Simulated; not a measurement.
# Counting the atoms in a cell of RhSi

RhSi in the cubic space group Pm3̄m, a = 2.947 Å. Cell and atoms were relaxed with PBEsol.

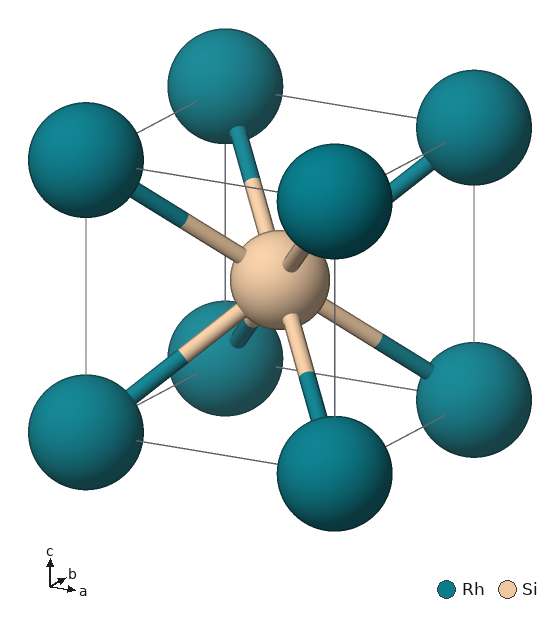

The picture shows more atoms than one cell owns: a corner is shared by eight cells, an edge by four and a face by two. That gives:

| element | place | drawn | share of each | atoms |
| --- | --- | --- | --- | --- |
| Rh | at a corner | 8 | 1/8 | 1 |
| Si | inside | 1 | 1 | 1 |

So the cell holds 1 Rh and 1 Si, which is one formula unit of RhSi.

Its volume is 25.60 Å³ and the atoms in it weigh 130.99 u, so the density is 130.99 × 1.6605 / 25.60 = 8.50 g/cm³.

The structure is taken as given: this run doesn't tell whether it is the form that the compound takes at room conditions.

Measured cost: 3.9 s on 4 threads of Arm Neoverse V1, shared host (cell relaxation, PBEsol, SiRh, 2 atoms, k-mesh 16×16×16, cutoff 420 eV).
